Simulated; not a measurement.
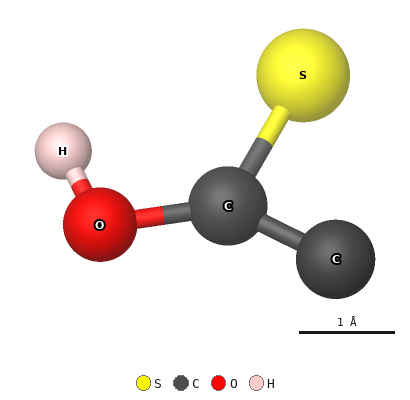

Fig. 1: The input geometry (ball-and-stick view, seen at a tilt). Bond lengths as drawn: C–C 1.30 Å, C–O 1.36 Å, C–S 1.76 Å and H–O 0.96 Å.

## C2HOS (charge −1): single-point calculation

- system: C2HOS, charge −1
- method: RKS r2SCAN-D4/def2-TZVPPD

The geometry comes from this level: PBE0-D4/def2-TZVPD.

The input
```yaml
crystal:
  periodic: [false, false, false]
  atoms:
    - {symbol: S, position_ang: [1.494388, 0.708213, 0.263145]}
    - {symbol: C, position_ang: [0.087601, -0.254645, -0.157928]}
    - {symbol: C, position_ang: [-0.610821, 0.798535, -0.471179]}
    - {symbol: O, position_ang: [-0.010946, -1.612512, -0.099604]}
    - {symbol: H, position_ang: [0.852286, -1.898879, 0.218052]}
basis:
  gaussian: {orbitals: "def2-TZVPPD.json"}
total_charge: -1
hamiltonian: {xc: r2scan, dispersion: d4}
```

Launch command:
```bash
dft run in.yaml --threads 2 --pin off --events-out ev --progress --plain --max-ram 4352MiB
```

The program's output
```
Functional definition: r2SCAN
  name "r2SCAN"
  cite "Furness, Kaplan, Ning, Perdew & Sun, J. Phys. Chem. Lett. 11, 8208 (2020) doi:10.1021/acs.jpclett.0c02405"
  cite "Furness, Kaplan, Ning, Perdew & Sun, J. Phys. Chem. Lett. 11, 9248 (2020) doi:10.1021/acs.jpclett.0c03077"
  parent r2scan
  parameter k0 = 0.174
  parameter k1 = 0.065
  parameter a1 = 4.9479
  exchange = r2scan_x(k0 = k0, k1 = k1, a1 = a1)
  correlation = r2scan_c
909 factors; their error is unknown
mean field evaluation 1: about -14964.2550 eV, gradient 4.5e1 eV
mean field evaluation 2: about -14901.0612 eV, gradient 1.0e2 eV
mean field evaluation 4: about -14968.1653 eV, gradient 2.1e1 eV
mean field evaluation 8: about -14969.3920 eV, gradient 5.8e-1 eV
mean field evaluation 16: about -14969.3726 eV, gradient 8.7e-4 eV
mean field -14969.37255731 eV, -550.1142948759 hartree, gradient 6.0e-5 eV, S^2 0.000000; 0 other end points of the search recorded, 0 dependent functions left out
reference -14969.37257548 eV, -550.1142955437 hartree; 19, 19 occupied and 163, 163 virtual orbitals, 909 factors
Total energy: -14969.39907588 eV, -550.1152694155 hartree
```

Results in brief

| quantity | value |
| --- | --- |
| outcome | converged |
| total energy | −14969.3991 eV |
| mean-field energy | −14969.3726 eV |
| dispersion energy | −0.0265 eV |
| SCF solution under orbital rotations | stable |
| hardware | 2 threads of AMD EPYC, 15 GiB of memory available, shared host |
| wall time | 1.6 s (CPU time 2.8 s) |
| peak memory | 0.23 GiB |
